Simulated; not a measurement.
# In_Ga (+1) in a 80-atom cell of Ga2O3 (R-3c), part 2 of 2

How does the lattice of Ga2O3 (R-3c) respond to In_Ga at charge +1, and which states lie at the filling edge? The model is a cell of 80 host atoms with 1 Ga taken out and 1 In put in.

Plane-wave PAW DFT, PBEsol; relaxation and single points of a defect supercell at fixed charge in a uniform background.

So far: Set-up; Geometry, PBEsol.

## Step 2: Geometry, PBEsol (continued)

Level of this step: plane-wave PAW DFT, PBEsol; relaxation of all atoms of a defect supercell at fixed charge in a uniform background.

The steps of the relaxation:

```csv
step,energy less that of the first step (eV),largest force component (eV/Å)
1,0.0000,3.5246
2,-2.0112,0.8867
3,-2.5759,0.1892
4,-2.6022,0.0556
5,-2.6039,0.0059
```

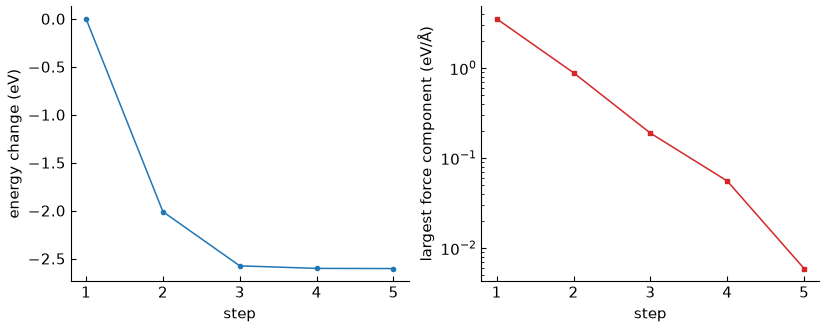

Energy and largest force along the relaxation.

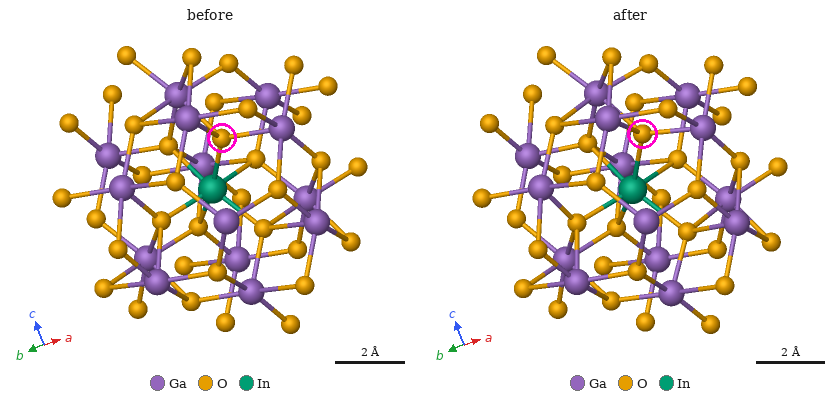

Before and after: the atoms that start within 5 Å of the centre. O57, which moves most, is ringed if it is among them.

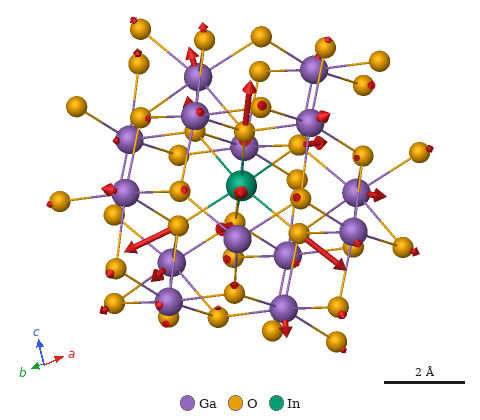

Displacements in the relaxation from the typed sites near the centre, exaggerated, the mean shift taken out; the longest in the cell stands for 0.15 Å.

The atoms that moved most (Å, from the sites as typed, ahead of the random displacement, the mean shift of all atoms taken out):

```csv
atom,dx,dy,dz,length
O57,0.072,-0.133,-0.029,0.154
O66,0.079,0.129,-0.030,0.154
O35,-0.151,0.004,-0.030,0.154
O39,0.006,-0.067,0.065,0.093
O60,0.054,0.039,0.064,0.093
O68,-0.061,0.027,0.064,0.092
Ga11,0.005,-0.059,0.013,0.061
Ga41,0.049,0.034,0.014,0.061
```

The largest force component ends at 0.0059 eV/Å, within the tolerance of 0.02 eV/Å. The energy fell by 2.60 eV, counted from the randomly displaced start.

Neighbours of In73 at the end:

```csv
atom,distance (Å)
O35,2.059
O57,2.059
O66,2.059
O68,2.199
O60,2.200
O39,2.200
Ga74,2.942
Ga41,3.022
Ga21,3.022
Ga11,3.022
```

## Step 3: Levels and charges at this geometry

The relaxed structure is kept and the sampling changed to a 2×2×2 shifted mesh. This run also reports how far each state near the gap is spread, and the spin density at the nuclei.

The sampling is now a 2×2×2 shifted mesh.

File qp1_M1.point/input.yaml:

```yaml
crystal:
  checkpoint: "../qp1_M1.relax_smeared.run"
  host: checkpoint
total_charge: 1
basis:
  ecutwfc: 420
  xc_grid: 2
hamiltonian:
  xc: pbesol
kpoints:
  mp_grid: { grid: [2, 2, 2], shift: [0.5, 0.5, 0.5] }
magnetization:
  spin_polarized: true
  initial_magnetization: 1
  spin_locking: { lock_magnetization: hard }
scf:
  occupations: { method: fermi_dirac, width: 0.01 }
  max_iter: 80
output:
  forces: true
  eigenvalues: true
  charged_corrections:
    epsilon: [4.48, 4.48, 4.35]
    static_epsilon: [13.06, 13.06, 18.86]
    defect_position: [0.572144, 0.572144, 0.572144]
  eigenstates: { localisation: true }
  populations: true
  efg: {}
checkpoint:
  read: "../qp1_M1.relax_smeared.run"
  write: "../qp1_M1.point.run"
  compress: false
  write_wavefunctions: false
  write_every: 100000
```

On the command line:

```bash
$ dft run input.yaml --threads 8 --pin off --max-ram 22609MiB --backend cpu --events-out ev --progress --plain --runs-dir out
```

Numbers of over 12 decimals in the logs are rounded to 6 here.

What it wrote:

```text
[...]
crystal.checkpoint: the structure is that of <dir>, a `relax` run, at its step 5: its result, under pbesol at a charge of 1 e; 80 atoms read, 0 with a starting moment; crystal.structure_sha256 for this input is
In: output.efg is read without spin–orbit coupling, which moves field gradients at and beside such atoms by some per cent and up to a factor of two; PAW files take it under magnetization.noncollinear and magnetization.spin_orbit
[...]
Crystal: 80 atoms, lattice volume = 776.554 Å³
Basis set: ecut = 420 eV, 15215 PW (Γ), exchange–correlation on 144×144×144 points (8 copies of the dense FFT grid, shifted against one another)
Bands: 432, of which v1, the nominal top of the filled ones, is band 352 counted from 1 (351 counted from 0)
Symmetry: 1 space group operations
[...]
k-points: 4 of 8 (time reversal used)
[...]
Stability of the state it starts from, as read at its close in the collinear treatment: not read negative (Ritz values of 1 − χ₀K, real part plus size of imaginary part, from 0.90 to 1.1, by its mixing steps under no symmetry); [...]
Starting moments: Σ|m| = 1 μB on 80 of 80 sites; this step starts from the density that it was given
[...]
iter 1 solved again at ethr=8.95e-6 eV; its pass at ethr=3.10e-3 eV (dr2=6.29e-2 eV) is discarded
[...]
SCF iter  14: F=-148524.065416 eV  HF=-148524.065416 eV  |F-HF|=9.34e-9  |Δ(HF+E_count)|=   1.95e-9  Δρ=7.65e-7 (↑3.59e-7 ↓7.65e-7)  dr2=1.31e-8  dr2_m=6.68e-10  M=1.000 μB ∫|m|=1.116 μB  ethr=4.77e-12  ⟨swp⟩=2.1  Hψ=6344  notcnv=0
SCF 1 converged in 14 iterations: F = -148524.065416 eV  dr2 = 1.31e-8
[...]
SCF converged after 14 iterations
[...]
Magnetization: 1.0000 μB (352.0000 up, 351.0000 down)
Absolute magnetization: 1.1155 μB (∫|ρ↑−ρ↓|, with the PAW one-centre terms)
[...]
Per-site moments (μB) at R_I (Å): [(0.000269876, 0.796960), (0.000193294, 0.793619), (-3.8101778624950654e-5, 0.793585), [... 77 left out ...]
Free energy (F): -148524.065416 eV
[...]
Internal energy: -148524.057687 eV  (E = F + TS)
E sigma→0 (E₀):  -148524.061552 eV
Entropy (-TS):   -0.007729 eV (-0.097 meV/atom)
Fermi energy:    9.047977 (↑ 10.644783, ↓ 9.047704) eV
[...]
--- Forces (eV/Å), atoms counted from 1 ---
  atom   1  Ga    -0.00164726    -0.00212802     0.03807921
  atom   2  Ga     0.00001988    -0.00109410    -0.01313225
  [... 8 atoms left out ...]
  atom  11  Ga     0.00244753     0.07172782    -0.02535567
  [... 9 atoms left out ...]
  atom  21  Ga     0.05989714    -0.03694287    -0.02442836
  [... 13 atoms left out ...]
  atom  35  O     -0.04034903     0.02091250    -0.03104764
  [... 3 atoms left out ...]
  atom  39  O      0.00304174    -0.00432218    -0.01221977
  [... 17 atoms left out ...]
  atom  57  O     -0.00044743    -0.04267503    -0.03357057
  [... 2 atoms left out ...]
  atom  60  O      0.00202028     0.00352857    -0.00920290
  [... 5 atoms left out ...]
  atom  66  O      0.03551421     0.02432999    -0.03060006
  [... 1 atom left out ...]
  atom  68  O     -0.00772733     0.00336150    -0.00899804
  [... 4 atoms left out ...]
  atom  73  In     0.00083476    -0.00216349    -0.01432988
  atom  74  Ga    -0.00153443    -0.00366818    -0.07102574
  [... 6 atoms left out ...]
  max |Σ_I F_I| component: 3.62e-6 eV/Å
--- PAW observables at the nuclei: V_zz in 10²¹ V/m², potentials from the cell's mean, atoms counted from 1 ---
  [... 20 lines on atoms farther from the defect left out ...]
  atom  11  Ga V_zz =    +2.429693   η = 0.8289   by run symmetry: allowed
            electrostatic potential = -4134.758131 V   contact ρ = 187012.989125 e/Å³   contact ρ_s (e/Å³): all electrons -0.129045, valence -0.126205
  [... 18 lines on atoms farther from the defect left out ...]
  atom  21  Ga V_zz =    +2.429565   η = 0.8231   by run symmetry: allowed
[...]
atom  35  O  V_zz =    -4.607632   η = 0.2951   by run symmetry: allowed
[...]
atom  39  O  V_zz =    -4.322089   η = 0.7554   by run symmetry: allowed
[...]
atom  57  O  V_zz =    -4.608509   η = 0.2958   by run symmetry: allowed
[...]
atom  60  O  V_zz =    -4.333658   η = 0.7569   by run symmetry: allowed
[...]
atom  66  O  V_zz =    -4.608959   η = 0.2951   by run symmetry: allowed
[...]
atom  68  O  V_zz =    -4.341593   η = 0.7531   by run symmetry: allowed
[...]
atom  73  In V_zz =    +5.696291   η = 0.0082   by run symmetry: allowed
[...]
atom  74  Ga V_zz =    +4.131321   η = 0.0009   by run symmetry: allowed
[...]
F Makov-Payne    = n/a  (the rows are of the electrons' constant alone; dft place-levels tells what screens the charge)
[...]
--- Band table (eV; the first three rows and the last of 8) ---
[...]
[... further k-points left out ...]
--- Löwdin populations: 80 sites ---
  site symbol       q [e]    m [muB]
     0     Ga     12.0066    -0.0019
     1     Ga     11.9976    -0.0015
  [... 8 atoms left out ...]
    10     Ga     12.0055    -0.0034
  [... 9 atoms left out ...]
    20     Ga     12.0055    -0.0034
  [... 13 atoms left out ...]
    34      O      6.6219     0.0567
  [... 3 atoms left out ...]
    38      O      6.6108     0.0704
  [... 17 atoms left out ...]
    56      O      6.6219     0.0568
  [... 2 atoms left out ...]
    59      O      6.6112     0.0692
  [... 5 atoms left out ...]
    65      O      6.6216     0.0578
  [... 1 atom left out ...]
    67      O      6.6113     0.0691
  [... 4 atoms left out ...]
    72     In     11.7653    -0.0032
    73     Ga     12.0065    -0.0035
  [... 6 atoms left out ...]
  spilling = 0.002998 (of n_electrons = 703.000000)
```

The job ended after 4.1 min (8 threads of Arm Neoverse V2, shared host; peak memory 11 GiB).

Under PBEsol at a 2×2×2 shifted mesh the largest force component on this structure is 0.08 eV/Å.

States next to the filling edge at the first k-point, on the run's own zero (eigenstates.tsv). The participation number counts the atoms that a state is spread over, of 80; bands count from 0.

```csv
spin,band,energy (eV),occupation,participation,largest share on,share
down,346,8.910,1.00,34.5,O46,0.06
down,347,8.923,1.00,34.9,O38,0.05
down,348,8.935,1.00,33.9,O56,0.07
down,349,8.936,1.00,47.0,O8,0.03
down,350,9.021,0.93,24.7,O57,0.07
down,351,9.053,0.37,23.5,O39,0.08
down,352,12.292,0.00,79.4,In73,0.02
down,353,14.118,0.00,78.9,In73,0.02
down,354,15.211,0.00,24.9,In73,0.15
down,355,15.226,0.00,67.9,Ga21,0.03
down,356,15.271,0.00,68.8,Ga13,0.02
up,346,8.867,1.00,32.7,O17,0.07
up,347,8.895,1.00,35.1,O38,0.06
up,348,8.906,1.00,46.4,O59,0.03
up,349,8.907,1.00,39.4,O56,0.05
up,350,8.926,1.00,37.5,O66,0.05
up,351,8.948,1.00,29.2,O68,0.06
up,352,12.278,0.00,79.4,In73,0.02
up,353,14.099,0.00,78.6,In73,0.02
up,354,15.178,0.00,20.5,In73,0.17
up,355,15.213,0.00,67.7,Ga21,0.03
up,356,15.261,0.00,68.8,Ga41,0.02
```

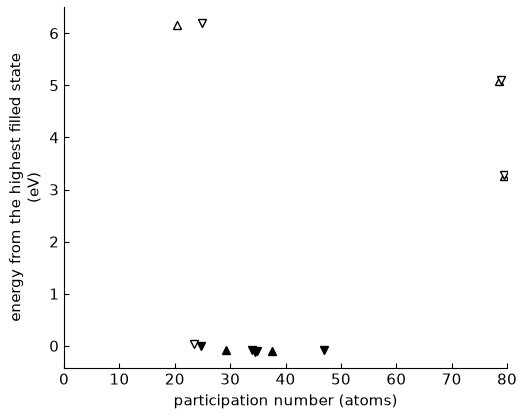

States next to the filling edge at the first k-point: energy against spread. Filled marks are occupied, open marks empty; triangles up and down are the spins.

Löwdin populations of the atoms near the centre, and their excess over far atoms of the same element, which can also hold differences between inequivalent host sites (the log counts sites from 0):

```csv
atom,distance from the centre (Å),electrons,excess
In73,0.06,11.765,-
O57,2.08,6.622,0.017
O35,2.08,6.622,0.017
O66,2.09,6.622,0.017
O39,2.15,6.611,0.006
O60,2.16,6.611,0.006
O68,2.16,6.611,0.006
Ga74,2.89,12.006,0.008
```

The largest moments in the atoms' spheres: O39 0.06, O60 0.06, O68 0.06, O66 0.05, O57 0.05, O35 0.05 μB.

Isotropic hyperfine couplings from the contact spin densities (Fermi contact term with core polarisation, no dipolar part), the largest:

```csv
atom,isotope,distance from the centre (Å),contact spin density (e/Å³),A (MHz)
In73,115In,0.06,-1.02,-149.3
Ga4,69Ga,6.00,-0.253,-40.3
Ga41,69Ga,3.02,-0.129,-20.6
Ga11,69Ga,3.00,-0.129,-20.6
Ga21,69Ga,3.01,-0.128,-20.4
Ga42,69Ga,3.68,-0.118,-18.8
Ga12,69Ga,3.67,-0.117,-18.7
Ga22,69Ga,3.68,-0.117,-18.7
Ga74,69Ga,2.89,-0.116,-18.5
Ga32,69Ga,3.67,-0.113,-18.0
```

From the caveats of place-levels on the PBEsol run of this state at a 2×2×2 shifted mesh, each cut to its opening words:

- charge +1 (1 μB): it parts from the run at its places by a charge that spreads by about 2.5 Å along one vector (1.4 Å or more is wide), by its potential at epsilon [4.48, 4.48, [...]
- charge +1 (1 μB): a band-filling correction moves a carrier to the host's band edge, which changes its energy by -0.157 eV

## Step 4: Results

| Quantity | Value |
| --- | --- |
| charge | +1 |
| total moment | 1.00 μB, locked in the input |
| energy gained in the first finished relaxation of this state as set up | 2.60 eV, from the randomly displaced start |
| largest displacement from the ideal sites | 0.15 Å |
| neighbours of In73 | O 2.06, O 2.06, O 2.06, O 2.20, O 2.20, O 2.20 Å |
| move of In73 off its site | 0.06 Å |
| states at the filling edge | filled in part |
| largest moment in an atom's sphere | 0.06 μB on O39; 2 others come within a tenth of that |

In words: At charge +1 the cell relaxes by 2.60 eV from its start (a figure that depends in part on that start) in its first finished relaxation; after the last one (PBEsol) atoms stand up to 0.15 Å from the ideal sites. place-levels (PBEsol) holds charge +1 at 1 μB, and puts (+1/0) at 0.00 eV (with band filling) above the valence top, with a gap of 2.70 eV. The energy fell by 2.604 eV from the randomly displaced start; against the sites as typed, O57 ends farthest off, by 0.15 Å, once the mean shift is taken out. Against a neutral run at the same places, place-levels reads the difference in charge as wide (2.49 Å where it is widest against the cell, wide from 1.43 Å); the carrier so read can be that of either run. Under PBEsol at a 2×2×2 shifted mesh, some levels at the filling edge are filled in part, under a smearing of 0.01 eV. Under PBEsol at a 2×2×2 shifted mesh, the place-levels run that reads this state adds a band-filling term of -0.16 eV, which it does where it finds carriers beyond a band edge of the host. Under PBEsol the spin or a carrier reads as spread out; as far as it is, those hyperfine couplings shrink as the cell grows and aren't those of a centre alone. Fixed occupations did not converge here, and a width of 0.01 eV did. Limits: PBEsol makes the gap too small and tends to spread out bound carriers; spin–orbit coupling, which can matter with heavy atoms, is left out.

[Logs are printed without paths, hosts, clocks, repeated set-up lines and the standing remarks that a program may print on its own settings, such as how far it seeks lower states.]

[Hosts, paths, dates, database ids (printed as entryN), source tags and the programs' standing remarks are cut or masked in the printed files.]

[A defect's name tells the site on which it was built; relaxed atoms can leave that site.]

[For some hosts the program warned that the k-mesh of the response run may be too coarse for force constants and the static dielectric constant; such warnings are not shown here.]
